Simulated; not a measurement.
# NaCl: infrared lines

NaCl, cubic, space group Fm3̄m (No. 225), a = 5.602 Å. The modes were computed with PBEsol by linear response on a 4 × 4 × 4 mesh of wavevectors (a plane-wave cutoff of 420 eV and 8 × 8 × 8 k-points), at the computed lattice constants. Each line is drawn with a width of 12 cm⁻¹, chosen for the plot; the lines are those of transverse modes, and the longitudinal ones of polar modes lie higher.

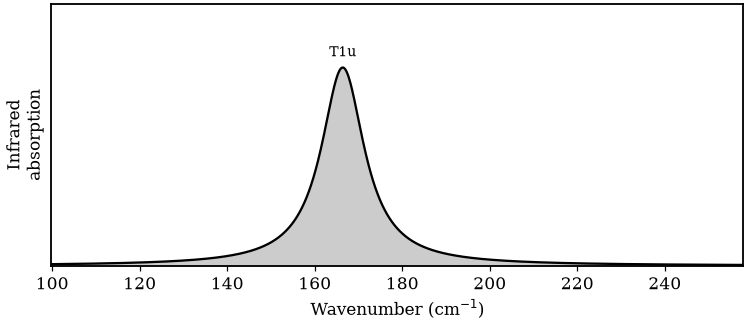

With two atoms in the primitive cell there are 3 optical modes. The two transverse ones lie at 166.4 cm⁻¹; the longitudinal one is lifted by its electric field.

Run time: 23 s on 4 threads of AMD EPYC 9R45 (Zen 5), shared host (DFPT phonons, PBEsol, NaCl, 2 atoms, k-mesh 8×8×8, cutoff 420 eV, q-mesh 4×4×4).
